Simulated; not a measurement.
# C2H6BClS: one molecule under many settings, part 2 of 2

Gaussian basis; the settings change from run to run. Earlier steps stand in the parts before.

**7. CAM-B3LYP/def2-SVP**

This run has multiplicity 3.

File in.yaml:

```yaml
crystal:
  periodic: [false, false, false]
  atoms:
    - {symbol: C, position_ang: [-1.015890, -0.310814, -1.056769]}
    - {symbol: C, position_ang: [0.057895, -0.517149, 0.007169]}
    - {symbol: B, position_ang: [0.824499, 0.766545, 0.467975]}
    - {symbol: S, position_ang: [1.445781, 1.043141, 2.125961]}
    - {symbol: Cl, position_ang: [1.190815, 2.053196, -0.681460]}
    - {symbol: H, position_ang: [-0.602393, 0.161464, -1.949318]}
    - {symbol: H, position_ang: [-1.462002, -1.261984, -1.354692]}
    - {symbol: H, position_ang: [-1.818721, 0.332241, -0.688834]}
    - {symbol: H, position_ang: [0.833062, -1.192048, -0.386716]}
    - {symbol: H, position_ang: [-0.359218, -1.037329, 0.875330]}
    - {symbol: H, position_ang: [0.971371, -0.094265, 2.661754]}
basis:
  gaussian: {orbitals: def2-SVP}
magnetization: {spin_polarized: true, initial_magnetization: 2}
hamiltonian: {xc: {name: CAM-B3LYP}}
```

Run with:

```
$ dft run in.yaml --threads 4 --pin off --events-out ev --progress --plain --max-ram 10444MiB
```

The log of the run (excerpt; [...] marks lines left out):

```text
Functional definition: CAM-B3LYP
  name "CAM-B3LYP"
  cite "Yanai, Tew & Handy, Chem. Phys. Lett. 393, 51 (2004) doi:10.1016/j.cplett.2004.06.011"
  cite "Iikura, Tsuneda, Yanai & Hirao, J. Chem. Phys. 115, 3540 (2001) doi:10.1063/1.1383587"
  cite "Becke, Phys. Rev. A 38, 3098 (1988) doi:10.1103/PhysRevA.38.3098"
  cite "Lee, Yang & Parr, Phys. Rev. B 37, 785 (1988) doi:10.1103/PhysRevB.37.785"
  cite "Vosko, Wilk & Nusair, Can. J. Phys. 58, 1200 (1980) doi:10.1139/p80-159"
[...]
  # Exact exchange under (alpha + beta erf(omega r))/r, Becke's under what is left of 1/r.
[...]
1068 factors; integrals over basis functions are off by at most 1.2e-3 eV
328 factors; integrals over basis functions are off by at most 1.2e-5 eV
[...]
mean field -26192.40403403 eV, -962.5530944013 hartree, gradient 1.5e-5 eV, S^2 2.006939; 4 other end points of the search recorded, 0 dependent functions left out
reference -26192.40414997 eV, -962.5530986621 hartree; 29, 27 occupied and 79, 81 virtual orbitals, 1068 factors
Total energy: -26192.40414997 eV, -962.5530986621 hartree
```

Run time: 6 s. Hardware: 4 threads of Arm Neoverse V1, shared host; peak memory 0.38 GiB.

⟨S²⟩ 2.007.

**8. B97M-V/def2-TZVPP**

This run has atoms shaken by 0.03 Å.

File in.yaml:

```yaml
crystal:
  periodic: [false, false, false]
  atoms:
    - {symbol: C, position_ang: [-1.010559, -0.313909, -1.044494]}
    - {symbol: C, position_ang: [0.080370, -0.483905, 0.011277]}
    - {symbol: B, position_ang: [0.811158, 0.746617, 0.466352]}
    - {symbol: S, position_ang: [1.440349, 1.035417, 2.089561]}
    - {symbol: Cl, position_ang: [1.202266, 2.081811, -0.699510]}
    - {symbol: H, position_ang: [-0.675566, 0.185874, -1.989837]}
    - {symbol: H, position_ang: [-1.476876, -1.210185, -1.366909]}
    - {symbol: H, position_ang: [-1.740254, 0.358232, -0.666208]}
    - {symbol: H, position_ang: [0.794161, -1.205147, -0.377471]}
    - {symbol: H, position_ang: [-0.367878, -1.070493, 0.824224]}
    - {symbol: H, position_ang: [1.040820, -0.155328, 2.622095]}
basis:
  gaussian: {orbitals: def2-TZVPP}
hamiltonian: {xc: {name: B97M-V}}
output: {forces: true}
```

Launched as before.

The log of the run (excerpt; [...] marks lines left out):

```text
Functional definition: B97M-V
  name "B97M-V"
  cite "Mardirossian & Head-Gordon, J. Chem. Phys. 142, 074111 (2015) doi:10.1063/1.4907719"
  cite "Becke, J. Chem. Phys. 107, 8554 (1997) doi:10.1063/1.475007"
  cite "Vydrov & Van Voorhis, J. Chem. Phys. 133, 244103 (2010) doi:10.1063/1.3521275"
  # Of w^i u^j: cxij and so on, Table III.
[...]
  gx(w, u) = cx00 + cx01*u + cx02*u^2 + (cx10 + cx11*u)*w
  gss(w, u) = css00 + css02*u^2 + css10*w + (css32*w^3 + css42*w^4)*u^2
  gos(w, u) = cos00 + cos01*u + cos03*u^3 + cos10*w + cos32*w^3*u^2
[...]
      + integral(e_c_pw_mod_opposite_spin*gos(b97_w_opposite, b97_u_opposite)) + vv10(b, c)
1461 factors; their error is unknown
[...]
mean field -26204.64641536 eV, -963.0029936171 hartree, gradient 6.3e-5 eV, S^2 0.000000; 0 other end points of the search recorded, 0 dependent functions left out
[...]
Atom 1 at     0.080370    -0.483905     0.011277 Å, force    -1.298225    -1.937992    -0.755631 eV/Å
Atom 2 at     0.811158     0.746617     0.466352 Å, force     0.785965     1.510964    -0.452440 eV/Å
Atom 3 at     1.440349     1.035417     2.089561 Å, force     0.057857    -0.435460     0.719449 eV/Å
Atom 4 at     1.202266     2.081811    -0.699510 Å, force    -0.262610    -0.606364     0.479197 eV/Å
Atom 5 at    -0.675566     0.185874    -1.989837 Å, force     0.130848    -0.463610     0.949035 eV/Å
Atom 6 at    -1.476876    -1.210185    -1.366909 Å, force    -0.326775    -0.873040     0.115455 eV/Å
Atom 7 at    -1.740254     0.358232    -0.666208 Å, force    -0.889157     0.349528     0.309418 eV/Å
Atom 8 at     0.794161    -1.205147    -0.377471 Å, force     0.495456     0.058441    -0.140428 eV/Å
Atom 9 at    -0.367878    -1.070493     0.824224 Å, force     0.172599     0.442437     0.136062 eV/Å
Atom 10 at     1.040820    -0.155328     2.622095 Å, force     0.124853     0.534069    -0.187069 eV/Å
Dipole moment:    -0.181339    -0.448314     0.135490 e Å
```

Wall time 11 s (4 threads of Arm Neoverse V1, shared host); peak memory 0.45 GiB.

Largest force 2.452 eV/Å, dipole 2.41 D.

**9. RPA/x2c-TZVPPall**

This run has finite nuclei, the search for lower states set to light.

File in.yaml:

```yaml
crystal:
  periodic: [false, false, false]
  atoms:
    - {symbol: C, position_ang: [-1.015890, -0.310814, -1.056769]}
    - {symbol: C, position_ang: [0.057895, -0.517149, 0.007169]}
    - {symbol: B, position_ang: [0.824499, 0.766545, 0.467975]}
    - {symbol: S, position_ang: [1.445781, 1.043141, 2.125961]}
    - {symbol: Cl, position_ang: [1.190815, 2.053196, -0.681460]}
    - {symbol: H, position_ang: [-0.602393, 0.161464, -1.949318]}
    - {symbol: H, position_ang: [-1.462002, -1.261984, -1.354692]}
    - {symbol: H, position_ang: [-1.818721, 0.332241, -0.688834]}
    - {symbol: H, position_ang: [0.833062, -1.192048, -0.386716]}
    - {symbol: H, position_ang: [-0.359218, -1.037329, 0.875330]}
    - {symbol: H, position_ang: [0.971371, -0.094265, 2.661754]}
basis:
  gaussian: {orbitals: x2c-TZVPPall, nuclear_model: gaussian}
hamiltonian: {xc: {name: PBE0}}
correlation: {method: rpa}
scf: {lower_state_search: light}
```

Same command.

The log of the run (excerpt; [...] marks lines left out):

```text
Functional definition: PBE0
  name "PBE0"
  cite "Adamo & Barone, J. Chem. Phys. 110, 6158 (1999) doi:10.1063/1.478522"
  cite "Perdew, Burke & Ernzerhof, Phys. Rev. Lett. 77, 3865 (1996) doi:10.1103/PhysRevLett.77.3865"
  parent pbe
[...]
1538 factors; integrals over basis functions are off by at most 8.4e-4 eV
[...]
mean field -26268.10089961 eV, -965.3349029025 hartree, gradient 4.5e-6 eV, S^2 0.000000; 0 other end points of the search recorded, 0 dependent functions left out
13 core orbitals not correlated: weight in the atoms' cores, before any rotation towards them, 1.000 or more for the frozen orbitals, at most 0.000 for the correlated occupied ones
reference -26220.57504446 eV, -963.5883599397 hartree; 15, 15 occupied and 233, 233 virtual orbitals, 1538 factors
Total energy: -26254.78856423 eV, -964.8456836005 hartree
Relativity: scalar
```

Run time: 7.5 s. Hardware: 4 threads of Arm Neoverse V1, shared host; peak memory 0.71 GiB.

**10. CAM-B3LYP/cc-pVTZ**

This run has atoms shaken by 0.08 Å, density fitting with cc-pVTZ-jkfit.

File in.yaml:

```yaml
crystal:
  periodic: [false, false, false]
  atoms:
    - {symbol: C, position_ang: [-1.009898, -0.298537, -1.044349]}
    - {symbol: C, position_ang: [0.044740, -0.576052, 0.160847]}
    - {symbol: B, position_ang: [0.821245, 0.798666, 0.353500]}
    - {symbol: S, position_ang: [1.504915, 0.990841, 2.095128]}
    - {symbol: Cl, position_ang: [1.262925, 2.054042, -0.854882]}
    - {symbol: H, position_ang: [-0.606224, 0.111159, -1.941405]}
    - {symbol: H, position_ang: [-1.415402, -1.274447, -1.266303]}
    - {symbol: H, position_ang: [-1.673544, 0.409538, -0.744589]}
    - {symbol: H, position_ang: [0.959400, -1.149207, -0.335532]}
    - {symbol: H, position_ang: [-0.358189, -1.072568, 0.807070]}
    - {symbol: H, position_ang: [1.024888, 0.070001, 2.536344]}
basis:
  gaussian: {orbitals: cc-pVTZ, fitting: {mean_field: cc-pVTZ-jkfit}}
hamiltonian: {xc: {name: CAM-B3LYP}}
output: {forces: true}
```

Launched as before.

The log of the run (excerpt; [...] marks lines left out):

```text
Functional definition: CAM-B3LYP
  name "CAM-B3LYP"
  cite "Yanai, Tew & Handy, Chem. Phys. Lett. 393, 51 (2004) doi:10.1016/j.cplett.2004.06.011"
  cite "Iikura, Tsuneda, Yanai & Hirao, J. Chem. Phys. 115, 3540 (2001) doi:10.1063/1.1383587"
  cite "Becke, Phys. Rev. A 38, 3098 (1988) doi:10.1103/PhysRevA.38.3098"
  cite "Lee, Yang & Parr, Phys. Rev. B 37, 785 (1988) doi:10.1103/PhysRevB.37.785"
  cite "Vosko, Wilk & Nusair, Can. J. Phys. 58, 1200 (1980) doi:10.1139/p80-159"
[...]
  # Exact exchange under (alpha + beta erf(omega r))/r, Becke's under what is left of 1/r.
[...]
659 factors; integrals over basis functions are off by at most 6.8e-1 eV
659 factors; integrals over basis functions are off by at most 1.2e-6 eV
[...]
mean field -26206.84555170 eV, -963.0838103872 hartree, gradient 7.2e-5 eV, S^2 0.000000; 0 other end points of the search recorded, 0 dependent functions left out
[...]
Atom 1 at     0.044740    -0.576052     0.160847 Å, force     5.786421     6.902190   -11.772668 eV/Å
Atom 2 at     0.821245     0.798666     0.353500 Å, force     0.466470    -0.676087     2.406685 eV/Å
Atom 3 at     1.504915     0.990841     2.095128 Å, force     4.143885     8.757487    -4.994137 eV/Å
Atom 4 at     1.262925     2.054042    -0.854882 Å, force    -0.433647    -0.970169     0.685922 eV/Å
Atom 5 at    -0.606224     0.111159    -1.941405 Å, force     0.893816     0.017653    -0.522292 eV/Å
Atom 6 at    -1.415402    -1.274447    -1.266303 Å, force    -0.756648     0.085846    -0.250251 eV/Å
Atom 7 at    -1.673544     0.409538    -0.744589 Å, force    -2.429490     1.550614     1.097534 eV/Å
Atom 8 at     0.959400    -1.149207    -0.335532 Å, force    -1.846191     0.537939     1.003598 eV/Å
Atom 9 at    -0.358189    -1.072568     0.807070 Å, force    -4.084290    -5.135893     7.680115 eV/Å
Atom 10 at     1.024888     0.070001     2.536344 Å, force    -4.332934    -8.240187     3.770094 eV/Å
Dipole moment:    -0.241050    -0.381588    -0.023520 e Å
```

Run time: 3.6 s. Hardware: 4 threads of Arm Neoverse V1, shared host; peak memory 0.71 GiB.

Largest force 14.823 eV/Å, dipole 2.17 D.

**11. The runs in one table**

| level | charge | multiplicity | geometry | functions | energy (eV) | time |
| --- | --- | --- | --- | --- | --- | --- |
| PBE0-DH/aug-cc-pVTZ | 0 | 1 | relaxed | 376 | -26198.469 | 45 s |
| RPBE/aug-pcseg-2 | 0 | 1 | relaxed | 376 | -26208.825 | 6.5 s |
| PBE0-DH/cc-pVTZ | 0 | 1 | shaken | 242 | -26190.670 | 21 s |
| B97/x2c-TZVPPall | 1 | 2 | relaxed, point charge | 261 | -26262.830 | 43 s |
| PBE0/aug-cc-pVTZ | 0 | 1 | relaxed | 376 | -26199.324 | 60 s |
| CAM-B3LYP/def2-SVP | 0 | 3 | relaxed | 108 | -26192.404 | 6 s |
| B97M-V/def2-TZVPP | 0 | 1 | shaken | 261 | -26204.646 | 11 s |
| RPA/x2c-TZVPPall | 0 | 1 | relaxed | 261 | -26254.789 | 7.5 s |
| CAM-B3LYP/cc-pVTZ | 0 | 1 | shaken | 242 | -26206.846 | 3.6 s |

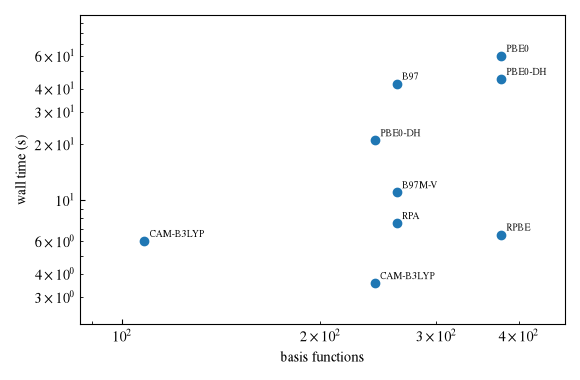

Wall time against the number of basis functions (shared host).

**12. Results**

What follows sums up all 2 parts.

```
                                         quantity                     value
                                             runs                         9
                                         quickest  CAM-B3LYP/cc-pVTZ, 3.6 s
                                          slowest    PBE0/aug-cc-pVTZ, 60 s
spread of total energies, same state and geometry                   56.3 eV
                  dipole, same state and geometry            1.99 to 2.15 D
```

What this shows: PBE0/aug-cc-pVTZ took 17 times as long as CAM-B3LYP/cc-pVTZ. The jobs differ in tasks and options as well as level. The totals spread over 56 eV; they can't be compared across methods or bases. Some of these runs are scalar-relativistic and others not, which shifts the totals of all-electron atoms past neon by eV; core potentials, where a basis has them, take the core out of the total altogether. At the PBE0-D4/def2-TZVP geometry and in the same state, runs without warnings or point charges leave forces up to 0.55 eV/Å (RPBE/aug-pcseg-2), against 14.8 eV/Å where the atoms were moved. At that geometry and state the dipole changes by 8 % between the lowest and highest value.
